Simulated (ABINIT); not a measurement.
# Band structure of KF

Carobbiite (KF), cubic, space group Fm3̄m (No. 225), a = 5.344 Å. The bands below were computed with PBE in ABINIT (a plane-wave cutoff of 980 eV). Dots are the computed points. Zero is the top of the valence band.

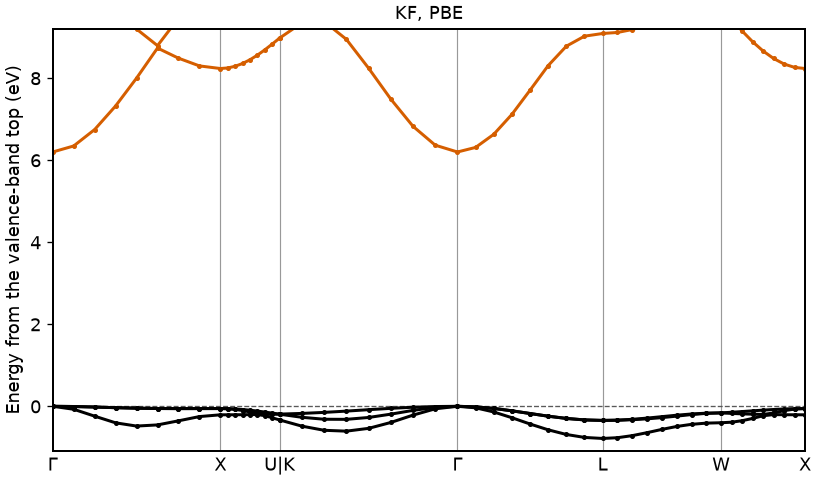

**Where on the path is the highest filled state?** At Γ.

**Where does the lowest empty state lie?** At Γ.

**Is the gap on this path direct, and how large is it?** Direct, 6.20 eV.

Gaps from PBE tend to fall short of measured ones, often by a third or more.

Measured cost of this study's runs, whether or not they are used above (ABINIT, PBE, KF, 2 atoms, cutoff 36 Ha), all on 8 MPI ranks of Arm Neoverse V1, shared host:

| run | k-mesh | wall time |
| --- | --- | --- |
| SCF | 6×6×6 | 5.2 s |
| bands | – | 7.2 s |

Each time is that of one step. Some steps read the files of earlier runs, which need not all be listed here.
